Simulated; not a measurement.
**V_N in AlN (F-43m), charge +3**

How does the lattice of AlN (F-43m) respond to V_N at charge +3, and which states lie at the filling edge? The model is a cell of 54 host atoms with 1 N taken out.

Program: an electronic-structure code. Level of theory: plane-wave PAW DFT, r2SCAN; relaxation and single points of a defect supercell at fixed charge in a uniform background. Results are calculated unless marked as measured.

### Step 1. The structure

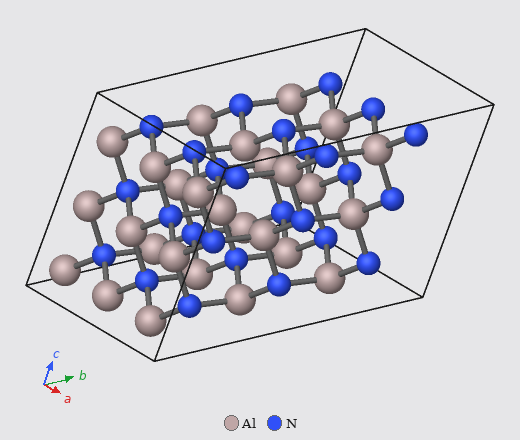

The cell as given, slightly off an axis (aluminium light grey, nitrogen blue).

The cell holds 53 atoms: 27 Al and 26 N. Cell: a = 9.408 Å, b = 9.408 Å, c = 9.408 Å, α = 60.0°, β = 60.0°, γ = 60.0°. It derives from AlN (space group F-43m). Nearest the centre at fractional (0.417, 0.417, 0.417): Al32 at 1.92 Å, Al28 at 1.92 Å, Al27 at 1.92 Å, Al44 at 1.92 Å, N24 at 3.14 Å, N29 at 3.14 Å, N22 at 3.14 Å, N31 at 3.14 Å. The cell carries charge +3.

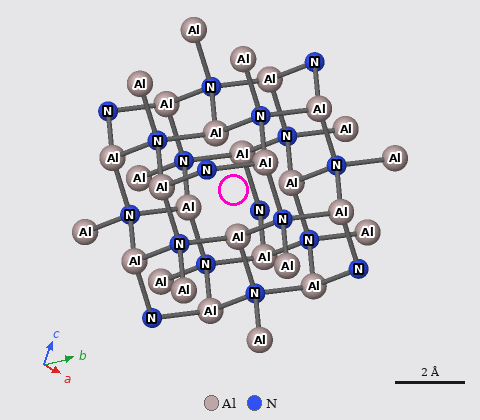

The atoms within 5 Å of the centre. A ring marks the centre wherever it is empty.

Structure file:

```xyz
53
Lattice="0.0000 6.6525 6.6525 6.6525 0.0000 6.6525 6.6525 6.6525 0.0000" Properties=species:S:1:pos:R:3 pbc="T T T"
Al    0.0000    0.0000    0.0000
N     1.1088    1.1088    1.1088
Al    2.2175    2.2175    0.0000
N     3.3263    3.3263    1.1088
Al    4.4350    4.4350    0.0000
N     5.5438    5.5438    1.1088
Al    2.2175    0.0000    2.2175
N     3.3263    1.1088    3.3263
Al    4.4350    2.2175    2.2175
N     5.5438    3.3263    3.3263
Al    6.6525    4.4350    2.2175
N     7.7613    5.5438    3.3263
Al    4.4350    0.0000    4.4350
N     5.5438    1.1088    5.5438
Al    6.6525    2.2175    4.4350
N     7.7613    3.3263    5.5438
Al    8.8700    4.4350    4.4350
N     9.9788    5.5438    5.5438
Al    0.0000    2.2175    2.2175
N     1.1088    3.3263    3.3263
Al    2.2175    4.4350    2.2175
N     3.3263    5.5438    3.3263
Al    4.4350    6.6525    2.2175
N     5.5438    7.7613    3.3263
Al    2.2175    2.2175    4.4350
N     3.3263    3.3263    5.5438
Al    4.4350    4.4350    4.4350
Al    6.6525    6.6525    4.4350
N     7.7613    7.7613    5.5438
Al    4.4350    2.2175    6.6525
N     5.5438    3.3263    7.7613
Al    6.6525    4.4350    6.6525
N     7.7613    5.5438    7.7613
Al    8.8700    6.6525    6.6525
N     9.9788    7.7613    7.7613
Al    0.0000    4.4350    4.4350
N     1.1088    5.5438    5.5438
Al    2.2175    6.6525    4.4350
N     3.3263    7.7613    5.5438
Al    4.4350    8.8700    4.4350
N     5.5438    9.9788    5.5438
Al    2.2175    4.4350    6.6525
N     3.3263    5.5438    7.7613
Al    4.4350    6.6525    6.6525
N     5.5438    7.7613    7.7613
Al    6.6525    8.8700    6.6525
N     7.7613    9.9788    7.7613
Al    4.4350    4.4350    8.8700
N     5.5438    5.5438    9.9788
Al    6.6525    6.6525    8.8700
N     7.7613    7.7613    9.9788
Al    8.8700    8.8700    8.8700
N     9.9788    9.9788    9.9788
```

The host's dielectric constants go in as inputs: 4.64 for the electrons alone, 8.51 with the ions, computed on the host (DFPT, PBEsol, on the r2SCAN cell), and a cell off the functional's own equilibrium shifts the ionic part.

The relaxed host is scaled by +1.5 % along all axes; the dielectric constants are those of the unstrained host.

The cell's shortest repeat is 9.4 Å.

### Step 2. Relaxation, r2SCAN

Random displacements of about 0.05 Å break the site symmetry at the start, so that the relaxation can reach a distorted minimum if there is one. Forces are taken at one point at (¼, ¼, ¼). The cell holds 3 electrons fewer than the neutral one, with a uniform background that keeps it neutral on the whole.

qp3.relax/input.yaml reads:

```yaml
crystal:
  lattice:
    - [0.0, 6.65250271, 6.65250271]
    - [6.65250271, 0.0, 6.65250271]
    - [6.65250271, 6.65250271, 0.0]
  atoms:
    - { symbol: Al, position: [0.0, 0.0, 0.0] }
    - { symbol: "N", position: [0.08333333, 0.08333333, 0.08333333] }
    - { symbol: Al, position: [0.0, 0.0, 0.33333333] }
    - { symbol: "N", position: [0.08333333, 0.08333333, 0.41666667] }
    - { symbol: Al, position: [0.0, 0.0, 0.66666667] }
    - { symbol: "N", position: [0.08333333, 0.08333333, 0.75] }
    - { symbol: Al, position: [0.0, 0.33333333, 0.0] }
    - { symbol: "N", position: [0.08333333, 0.41666667, 0.08333333] }
    - { symbol: Al, position: [0.0, 0.33333333, 0.33333333] }
    - { symbol: "N", position: [0.08333333, 0.41666667, 0.41666667] }
    - { symbol: Al, position: [0.0, 0.33333333, 0.66666667] }
    - { symbol: "N", position: [0.08333333, 0.41666667, 0.75] }
    - { symbol: Al, position: [0.0, 0.66666667, 0.0] }
    - { symbol: "N", position: [0.08333333, 0.75, 0.08333333] }
    - { symbol: Al, position: [0.0, 0.66666667, 0.33333333] }
    - { symbol: "N", position: [0.08333333, 0.75, 0.41666667] }
    - { symbol: Al, position: [0.0, 0.66666667, 0.66666667] }
    - { symbol: "N", position: [0.08333333, 0.75, 0.75] }
    - { symbol: Al, position: [0.33333333, 0.0, 0.0] }
    - { symbol: "N", position: [0.41666667, 0.08333333, 0.08333333] }
    - { symbol: Al, position: [0.33333333, 0.0, 0.33333333] }
    - { symbol: "N", position: [0.41666667, 0.08333333, 0.41666667] }
    - { symbol: Al, position: [0.33333333, 0.0, 0.66666667] }
    - { symbol: "N", position: [0.41666667, 0.08333333, 0.75] }
    - { symbol: Al, position: [0.33333333, 0.33333333, 0.0] }
    - { symbol: "N", position: [0.41666667, 0.41666667, 0.08333333] }
    - { symbol: Al, position: [0.33333333, 0.33333333, 0.33333333] }
    - { symbol: Al, position: [0.33333333, 0.33333333, 0.66666667] }
    - { symbol: "N", position: [0.41666667, 0.41666667, 0.75] }
    - { symbol: Al, position: [0.33333333, 0.66666667, 0.0] }
    - { symbol: "N", position: [0.41666667, 0.75, 0.08333333] }
    - { symbol: Al, position: [0.33333333, 0.66666667, 0.33333333] }
    - { symbol: "N", position: [0.41666667, 0.75, 0.41666667] }
    - { symbol: Al, position: [0.33333333, 0.66666667, 0.66666667] }
    - { symbol: "N", position: [0.41666667, 0.75, 0.75] }
    - { symbol: Al, position: [0.66666667, 0.0, 0.0] }
    - { symbol: "N", position: [0.75, 0.08333333, 0.08333333] }
    - { symbol: Al, position: [0.66666667, 0.0, 0.33333333] }
    - { symbol: "N", position: [0.75, 0.08333333, 0.41666667] }
    - { symbol: Al, position: [0.66666667, 0.0, 0.66666667] }
    - { symbol: "N", position: [0.75, 0.08333333, 0.75] }
    - { symbol: Al, position: [0.66666667, 0.33333333, 0.0] }
    - { symbol: "N", position: [0.75, 0.41666667, 0.08333333] }
    - { symbol: Al, position: [0.66666667, 0.33333333, 0.33333333] }
    - { symbol: "N", position: [0.75, 0.41666667, 0.41666667] }
    - { symbol: Al, position: [0.66666667, 0.33333333, 0.66666667] }
    - { symbol: "N", position: [0.75, 0.41666667, 0.75] }
    - { symbol: Al, position: [0.66666667, 0.66666667, 0.0] }
    - { symbol: "N", position: [0.75, 0.75, 0.08333333] }
    - { symbol: Al, position: [0.66666667, 0.66666667, 0.33333333] }
    - { symbol: "N", position: [0.75, 0.75, 0.41666667] }
    - { symbol: Al, position: [0.66666667, 0.66666667, 0.66666667] }
    - { symbol: "N", position: [0.75, 0.75, 0.75] }
  host:
    repeats: [3, 3, 3]
    atoms:
      - { symbol: Al, position: [0.0, 0.0, 0.0] }
      - { symbol: "N", position: [0.25, 0.25, 0.25] }
total_charge: 3
basis:
  ecutwfc: 500
  xc_grid: 2
hamiltonian:
  xc: r2scan
  pseudopotentials: { kind: paw, paw: { folder: soft_1 } }
kpoints:
  mp_grid: { grid: [1, 1, 1], shift: [0.25, 0.25, 0.25] }
scf:
  occupations: { method: fixed }
  max_iter: 80
output:
  forces: true
  charged_corrections:
    epsilon: 4.64
    static_epsilon: 8.51
    defect_position: [0.416667, 0.416667, 0.416667]
relax:
  f_tol: 0.02
  max_steps: 80
  random_displacement: { amplitude: 0.05, seed: 9173 }
checkpoint:
  write: "../qp3.relax.run"
  compress: false
  write_wavefunctions: true
  write_every: 100000
```

Started as:

```bash
> dft run input.yaml --threads 4 --pin off --max-ram 7536MiB --backend cpu --events-out ev --progress --plain --runs-dir out
```

Numbers of over 12 decimals in the logs are rounded to 6 here.

Output:

```text
[... repeated set-up lines and file paths are left out, and long positions are rounded to six places ...]
Engine: dft, aarch64-unknown-linux-gnu
Pseudopotentials: kind: paw
Pseudopotential: Al, paw, valence charge 3, recommended cutoff 500 eV (meta_gga), soft_1/Al.paw
Pseudopotential: N, paw, valence charge 5, recommended cutoff 500 eV (meta_gga), soft_1/N.paw
Functional definition: r2SCAN
  parameter k0 = 0.174
  parameter k1 = 0.065
  parameter a1 = 4.9479
  exchange = r2scan_x(k0 = k0, k1 = k1, a1 = a1)
  correlation = r2scan_c
Crystal: 53 atoms, lattice volume = 588.824 Å³
Basis set: ecut = 500 eV, 15065 PW (Γ), exchange–correlation on 144×144×144 points (8 copies of the dense FFT grid, shifted against one another)
Bands: 157, of which v1, the nominal top of the filled ones, is band 104 counted from 1 (103 counted from 0)
Symmetry: 1 space group operations
k-points: 1
Non-local potential: Al, projectors of the file, l = 0: 2, l = 1: 2, l = 2: 1
Non-local potential: N, projectors of the file, l = 0: 2, l = 1: 2, l = 2: 1
PAW form: soft (Blöchl's): semilocal exchange-correlation on the pseudo side does not see the compensation charge
PAW frozen core: Al, regenerated for the run's functional (the file was generated under x = pbe(κ = 0.804, μ = 0.219515), c = pbe(β = 0.066725))
PAW frozen core: N, regenerated for the run's functional (the file was generated under x = pbe(κ = 0.804, μ = 0.219515), c = pbe(β = 0.066725))
PAW one-centre angular grid: Al, 302 points (default); XC on 160 Gauss nodes
PAW one-centre angular grid: N, 302 points (default); XC on 160 Gauss nodes
Initial density: superposition of atomic densities (chi_scale 0.1, normalization cell, long waves kept (reshape's long-wave potential 0.19 eV rms))
Initial wavefunctions: pseudopotential atomic-orbital guess
Functional: x = r2scan, c = r2scan; τ floored in thin density (d = 2e-4 eV/Å³)
SCF iter   1: F=—  HF=-24733.190548 eV  |F-HF|=—  |Δ(HF+E_count)|=         —  Δρ=1.44e-1  dr2=1.69e2  dr2_τ=1.52e1  ethr=3.10e-3  ⟨swp⟩=5.0  Hψ=509  notcnv=0  defer=50
preconditioner: auto → Resta (q_TF=auto, 2.294 Å⁻¹)  ε∞=3.2  [insulator: Δε(μ)=2.214 eV  Ē_g=14.718 eV  n_scr=112 (ndim 8)  ℏωp=22.1 eV  f_vac=0.000  ε∞_Penn≈3.2]
SCF iter   2: F=—  HF=-24692.660945 eV  |F-HF|=—  |Δ(HF+E_count)|=    4.05e1  Δρ=4.96e-2  dr2=1.10e1  dr2_τ=4.33e0  ethr=3.10e-3  ⟨swp⟩=3.0  Hψ=317  notcnv=0  defer=51
SCF iter   3: F=—  HF=-24694.937503 eV  |F-HF|=—  |Δ(HF+E_count)|=    2.28e0  Δρ=3.23e-2  dr2=6.43e0  dr2_τ=3.44e-1  ethr=3.10e-3  ⟨swp⟩=3.0  Hψ=246  notcnv=0  defer=50
SCF iter   4: F=—  HF=-24696.092277 eV  |F-HF|=—  |Δ(HF+E_count)|=    1.15e0  Δρ=2.95e-2  dr2=7.99e0  dr2_τ=5.43e-1  ethr=3.09e-3  ⟨swp⟩=2.0  Hψ=194  notcnv=0  defer=51
SCF iter   5: F=—  HF=-24695.482455 eV  |F-HF|=—  |Δ(HF+E_count)|=   6.10e-1  Δρ=2.27e-2  dr2=4.91e0  dr2_τ=2.10e-1  ethr=3.09e-3  ⟨swp⟩=2.0  Hψ=167  notcnv=0  defer=50
SCF iter   6: F=—  HF=-24695.053826 eV  |F-HF|=—  |Δ(HF+E_count)|=   4.29e-1  Δρ=1.09e-2  dr2=1.21e0  dr2_τ=3.48e-2  ethr=2.36e-3  ⟨swp⟩=2.0  Hψ=109  notcnv=0  defer=49
SCF iter   7: F=—  HF=-24694.959553 eV  |F-HF|=—  |Δ(HF+E_count)|=   9.43e-2  Δρ=7.34e-3  dr2=4.19e-1  dr2_τ=1.36e-2  ethr=5.83e-4  ⟨swp⟩=2.0  Hψ=109  notcnv=0  defer=49
SCF iter   8: F=—  HF=-24694.974339 eV  |F-HF|=—  |Δ(HF+E_count)|=   1.48e-2  Δρ=6.20e-3  dr2=3.55e-1  dr2_τ=1.91e-2  ethr=2.01e-4  ⟨swp⟩=2.0  Hψ=148  notcnv=0  defer=51
SCF iter   9: F=—  HF=-24694.946582 eV  |F-HF|=—  |Δ(HF+E_count)|=   2.78e-2  Δρ=3.56e-3  dr2=6.02e-2  dr2_τ=1.83e-3  ethr=1.71e-4  ⟨swp⟩=1.0  Hψ=108  notcnv=0  defer=51
SCF iter  10: F=—  HF=-24694.944556 eV  |F-HF|=—  |Δ(HF+E_count)|=   2.03e-3  Δρ=3.19e-3  dr2=6.54e-2  dr2_τ=2.01e-3  ethr=2.90e-5  ⟨swp⟩=2.0  Hψ=167  notcnv=0  defer=51
SCF iter  11: F=—  HF=-24694.940575 eV  |F-HF|=—  |Δ(HF+E_count)|=   3.98e-3  Δρ=2.10e-3  dr2=2.21e-2  dr2_τ=8.91e-4  ethr=2.90e-5  ⟨swp⟩=2.0  Hψ=109  notcnv=0  defer=49
SCF iter  12: F=—  HF=-24694.938908 eV  |F-HF|=—  |Δ(HF+E_count)|=   1.67e-3  Δρ=9.93e-4  dr2=5.72e-3  dr2_τ=1.80e-4  ethr=1.06e-5  ⟨swp⟩=1.0  Hψ=108  notcnv=0  defer=49
SCF iter  13: F=—  HF=-24694.939086 eV  |F-HF|=—  |Δ(HF+E_count)|=   1.78e-4  Δρ=3.08e-3  dr2=4.73e-2  dr2_τ=1.40e-3  ethr=2.75e-6  ⟨swp⟩=1.0  Hψ=108  notcnv=0  defer=49  recentre
SCF iter  14: F=—  HF=-24694.938456 eV  |F-HF|=—  |Δ(HF+E_count)|=   6.30e-4  Δρ=5.53e-4  dr2=1.53e-3  dr2_τ=5.17e-5  ethr=2.75e-6  ⟨swp⟩=1.0  Hψ=108  notcnv=0  defer=49
SCF iter  15: F=—  HF=-24694.938410 eV  |F-HF|=—  |Δ(HF+E_count)|=   4.58e-5  Δρ=4.47e-4  dr2=8.58e-4  dr2_τ=2.84e-5  ethr=7.37e-7  ⟨swp⟩=1.0  Hψ=108  notcnv=0  defer=49
SCF iter  16: F=—  HF=-24694.938422 eV  |F-HF|=—  |Δ(HF+E_count)|=   1.24e-5  Δρ=4.91e-4  dr2=1.12e-3  dr2_τ=4.26e-5  ethr=4.12e-7  ⟨swp⟩=1.0  Hψ=108  notcnv=0  defer=49
SCF iter  17: F=—  HF=-24694.938393 eV  |F-HF|=—  |Δ(HF+E_count)|=   2.97e-5  Δρ=2.78e-4  dr2=3.63e-4  dr2_τ=2.35e-6  ethr=4.12e-7  ⟨swp⟩=1.0  Hψ=108  notcnv=0  defer=49
SCF iter  18: F=-24694.938376 eV  HF=-24694.938382 eV  |F-HF|=5.84e-6  |Δ(HF+E_count)|=   1.08e-5  Δρ=3.53e-5  dr2=8.16e-6  dr2_τ=5.85e-7  ethr=4.81e-9  ⟨swp⟩=2.0  Hψ=373  notcnv=0
SCF 1 converged in 18 iterations: F = -24694.938376 eV  dr2 = 8.16e-6
  greatest PAW one-centre occupation: 0.797 electrons in one spin orbital (limit 2), on the N atom at site 30 (counted from 0), in its partial waves of l = 0
relax step   1: F+E_penalty+E_count = -24694.93837596 eV  Δ(F+E_penalty+E_count) = +0.000e0 eV  max|allowed force component| = 1.487e0 eV/Å  Δτ_max = 0.0000 Å  (18 SCF iters, dr2 threshold 1.00e-5 eV, accepted)
[... the SCF cycles and remarks between the steps are left out from here to the last step ...]
relax step   2: F+E_penalty+E_count = -24696.26326828 eV  Δ(F+E_penalty+E_count) = -1.325e0 eV  max|allowed force component| = 1.349e0 eV/Å  Δτ_max = 0.1329 Å  (19 SCF iters, dr2 threshold 1.00e-4 eV, accepted)
relax step   3: F+E_penalty+E_count = -24697.99136852 eV  Δ(F+E_penalty+E_count) = -1.728e0 eV  max|allowed force component| = 1.246e0 eV/Å  Δτ_max = 0.1950 Å  (7 SCF iters, dr2 threshold 1.00e-4 eV, accepted)
relax step   4: F+E_penalty+E_count = -24698.34935317 eV  Δ(F+E_penalty+E_count) = -3.580e-1 eV  max|allowed force component| = 6.716e-1 eV/Å  Δτ_max = 0.1924 Å  (5 SCF iters, dr2 threshold 1.00e-4 eV, accepted)
relax step   5: F+E_penalty+E_count = -24698.51361238 eV  Δ(F+E_penalty+E_count) = -1.643e-1 eV  max|allowed force component| = 2.692e-1 eV/Å  Δτ_max = 0.0408 Å  (5 SCF iters, dr2 threshold 1.00e-4 eV, accepted)
relax step   6: F+E_penalty+E_count = -24698.53840210 eV  Δ(F+E_penalty+E_count) = -2.479e-2 eV  max|allowed force component| = 5.842e-2 eV/Å  Δτ_max = 0.0217 Å  (5 SCF iters, dr2 threshold 1.16e-5 eV, accepted)
SCF iter   1: F=—  HF=-24698.539256 eV  |F-HF|=—  |Δ(HF+E_count)|=         —  Δρ=1.89e-4  dr2=2.25e-4  dr2_τ=3.85e-4  ethr=1.57e-6  ⟨swp⟩=4.0  Hψ=310  notcnv=0  defer=51
SCF iter   2: F=—  HF=-24698.539213 eV  |F-HF|=—  |Δ(HF+E_count)|=   4.29e-5  Δρ=9.01e-5  dr2=5.49e-5  dr2_τ=2.14e-6  ethr=1.08e-7  ⟨swp⟩=2.0  Hψ=259  notcnv=0  defer=45
SCF iter   3: F=—  HF=-24698.538975 eV  |F-HF|=—  |Δ(HF+E_count)|=   2.38e-4  Δρ=3.61e-5  dr2=6.91e-6  dr2_τ=1.21e-6  ethr=2.64e-8  ⟨swp⟩=2.0  Hψ=189  notcnv=0  defer=45
SCF iter   4: F=—  HF=-24698.538974 eV  |F-HF|=—  |Δ(HF+E_count)|=   2.87e-7  Δρ=8.47e-6  dr2=4.30e-7  dr2_τ=2.12e-8  ethr=3.32e-9  ⟨swp⟩=2.0  Hψ=206  notcnv=0  defer=45
SCF iter   5: F=-24698.538975 eV  HF=-24698.538975 eV  |F-HF|=3.29e-8  |Δ(HF+E_count)|=   1.23e-7  Δρ=3.09e-6  dr2=5.93e-8  dr2_τ=8.73e-9  ethr=4.81e-11  ⟨swp⟩=4.0  Hψ=427  notcnv=0
SCF 7 converged in 5 iterations: F = -24698.538975 eV  dr2 = 5.93e-8
relax step   7: F+E_penalty+E_count = -24698.53897458 eV  Δ(F+E_penalty+E_count) = -5.725e-4 eV  max|allowed force component| = 1.704e-2 eV/Å  Δτ_max = 0.0025 Å  (5 SCF iters, accepted)
NSCF: frozen V_eff on 1 k-points
the band table was solved once a step of the walk had ended and its energy, with any forces and stress, was formed, with the checks that follow a solve (935 applications of the Hamiltonian). They found nothing against the state; [...]
iter 1 solved again at ethr=2.84e-11 eV; its pass at ethr=3.10e-3 eV (dr2=5.91e-8 eV) is discarded
SCF iter   1: F=—  HF=-24698.538975 eV  |F-HF|=—  |Δ(HF+E_count)|=         —  Δρ=3.09e-6  dr2=5.92e-8  dr2_τ=8.72e-9  ethr=2.84e-11  ⟨swp⟩=1.0  Hψ=438  notcnv=0
SCF iter   2: F=-24698.538975 eV  HF=-24698.538975 eV  |F-HF|=2.09e-9  |Δ(HF+E_count)|=   6.91e-9  Δρ=9.36e-7  dr2=6.29e-9  dr2_τ=1.65e-9  ethr=2.84e-11  ⟨swp⟩=3.0  Hψ=369  notcnv=0
SCF 8 converged in 2 iterations: F = -24698.538975 eV  dr2 = 6.29e-9
NSCF: frozen V_eff on 1 k-points
the band table was solved once a step of the walk had ended and its energy, with any forces and stress, was formed, with the checks that follow a solve (627 applications of the Hamiltonian). They found nothing against the state; [...]
SCF converged after 2 iterations
Free energy (F): -24698.538975 eV
Harris-Foulkes:  -24698.538975 eV  (|F-HF|=2.09e-9)
Internal energy: -24698.538975 eV  (E = F + TS)
E sigma→0 (E₀):  -24698.538975 eV
Fermi energy:    6.171674 eV
--- Per-component energies (eV) ---
  E_band       = 194.859906
  E_kinetic    = 4046.140885
  E_local      = -6002.604725  (includes V_loc(G=0)·N_el)
  E_nonlocal   = 1129.028449
  E_hartree    = 2264.722234
  E_xc         = -2495.753545
  E_vxc        = -3037.358866  (∫ρ·V_xc dr)
  E_paw        = -16195.018783  (= ΣΔE_a)
  E_vpaw       = -632.488429  (= ΣTr[D̂ρ^β])
  E_aug_tail   = 0.000251  (compensation charges beyond the density's cutoff)
  E_vtau       = 162.698344  (kinetic-family band-sum trace: ∫τ·v_τ [+ j·A + Jᵃ·Aᵃ] dr)
  E_ewald      = -7442.662138
  E_core_change = -2.391603  (= ΣΔE_core)
  E_smearing   = -0.000000  (= −TS)
  E_closure    = -0.000000  (closes the sum)
  E_deformation_potential = 48.781649  (in the stress; not in F)
  Σ components = -24698.538975   (vs F -24698.538975, Δ=0.00e0)
--- Forces (eV/Å), atoms counted from 1 ---
  atom   1  Al    -0.00244195    -0.00376831    -0.00677456
  atom   2  N      0.00489005     0.00353396     0.00296594
  [... 9 atoms left out ...]
  atom  12  N      0.00561244     0.00461870     0.00456393
  [... 3 atoms left out ...]
  atom  16  N     -0.00230982    -0.00550596     0.00709340
  [... 7 atoms left out ...]
  atom  24  N      0.00858524     0.00016070    -0.00194764
  [... 2 atoms left out ...]
  atom  27  Al     0.00074272     0.00411293    -0.00331024
  atom  28  Al     0.00112229     0.00606194     0.00564358
  [... 2 atoms left out ...]
  atom  31  N      0.00405383    -0.00242183     0.00536378
  atom  32  Al     0.00628377     0.00739475     0.00345439
  [... 6 atoms left out ...]
  atom  39  N      0.00066338    -0.00112314     0.00067186
  [... 3 atoms left out ...]
  atom  43  N     -0.00150900     0.00472979     0.00290115
  atom  44  Al     0.00453122     0.00494996     0.00394101
  [... 9 atoms left out ...]
  max |Σ_I F_I| component: 7.31e-3 eV/Å
--- Charged-cell corrections in eV (Makov–Payne, q = +3.000 e, ε = 8.510) ---
  F (periodic)     = -24698.538975  (uncorrected; the corrections below are reported, never added to it)
  E_corr1          = +2.623892  (monopole, q²α_M/2εL)
  F Makov-Payne    = -24695.915082  (F + E_corr1; no measured alignment; for a localised charge, not one spread in a band: unchecked)
  no potential alignment in this run, which stands beside a crystal: run the host's input off dft write-host-input, and read the two finished runs by dft place-levels (neither reads a slab, a wire or a sheet, whose cell leaves a vacuum)
--- Band table (eV) ---
  k-point 0: bands = ["-9.2528", "-8.6090", "-8.3384", "-8.3381", [... 149 left out ...] "16.9900", "16.9902", "17.0033", "17.4488"]
--- Relaxed structure (7 steps of the walk, 7 accepted, 0 SCFs on fresh bases) ---
  F+E_penalty+E_count = -24698.53897458 eV   max|allowed force component| = 1.704e-2 eV/Å
  atoms:
    - { symbol: Al, position: [-0.001158, -0.000834, -0.000818] }
    - { symbol: N, position: [0.083204, 0.083558, 0.083590] }
    [... 9 atoms left out ...]
    - { symbol: N, position: [0.082330, 0.417309, 0.749368] }
    [... 3 atoms left out ...]
    - { symbol: N, position: [0.082350, 0.749335, 0.417392] }
    [... 7 atoms left out ...]
    - { symbol: N, position: [0.416958, 0.082736, 0.749345] }
    [... 2 atoms left out ...]
    - { symbol: Al, position: [0.315094, 0.315521, 0.315420] }
    - { symbol: Al, position: [0.315129, 0.315555, 0.719255] }
    [... 2 atoms left out ...]
    - { symbol: N, position: [0.416945, 0.749302, 0.082776] }
    - { symbol: Al, position: [0.315155, 0.719247, 0.315551] }
    [... 6 atoms left out ...]
    - { symbol: N, position: [0.748986, 0.082754, 0.417350] }
    [... 3 atoms left out ...]
    - { symbol: N, position: [0.748947, 0.417314, 0.082774] }
    - { symbol: Al, position: [0.718862, 0.315566, 0.315571] }
    [... 9 atoms left out ...]
```

It took 67 s on 4 threads of Arm Neoverse V1, shared host; peak memory 1.2 GiB.

(Part 1 of 2 ends here.)

[Logs are printed without paths, hosts, clocks, repeated set-up lines and the standing remarks that a program may print on its own settings, such as how far it seeks lower states.]

[Hosts, paths, dates, database ids (printed as entryN), source tags and the programs' standing remarks are cut or masked in the printed files.]

[A defect's name tells the site on which it was built; relaxed atoms can leave that site.]

[For some hosts the program warned that the k-mesh of the response run may be too coarse for force constants and the static dielectric constant; such warnings are not shown here.]
